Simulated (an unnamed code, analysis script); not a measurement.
# NiS: fixed-moment calculation

NiS (space group P6₃/mmc, No. 194); a = 3.425 Å and c = 5.340 Å. The total spin moment was held at a series of values (the cell holds 4 atoms), calculated in the unnamed code with the PBEsol functional (a plane-wave cutoff of 420 eV and 13 × 13 × 7 k-points). The second plot shows the slope dE/dM, which is the magnetic field needed to hold each moment (1 meV/μB is 17.3 T). Energies count from the state without a moment.

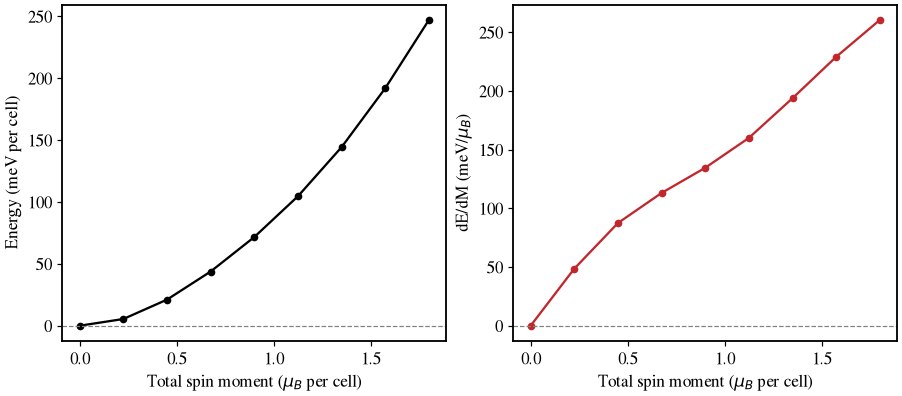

The energy is lowest without a moment, so the crystal doesn't turn ferromagnetic by itself at this level. A moment of 0.23 μB per cell costs 5.4 meV and takes a field of about 840 T to hold. Antiferromagnetic orders need runs of their own, so this doesn't tell whether one of them lies lower.

Measured cost of this study's runs, whether or not they are used above (unnamed code, SCF, NiS, 4 atoms, k-mesh 13×13×7, cutoff 420 eV), on shared hosts:

| level | hardware | runs | wall time |
| --- | --- | --- | --- |
| PBEsol, spin-polarised | 2 threads of Arm Neoverse N1 | 1 | 17 s |
| PBEsol | 1 thread of Arm Neoverse N1 | 2 | 12 s each |
| PBEsol, spin-polarised | 1 thread of Arm Neoverse N1 | 12 | 22 to 34 s each |
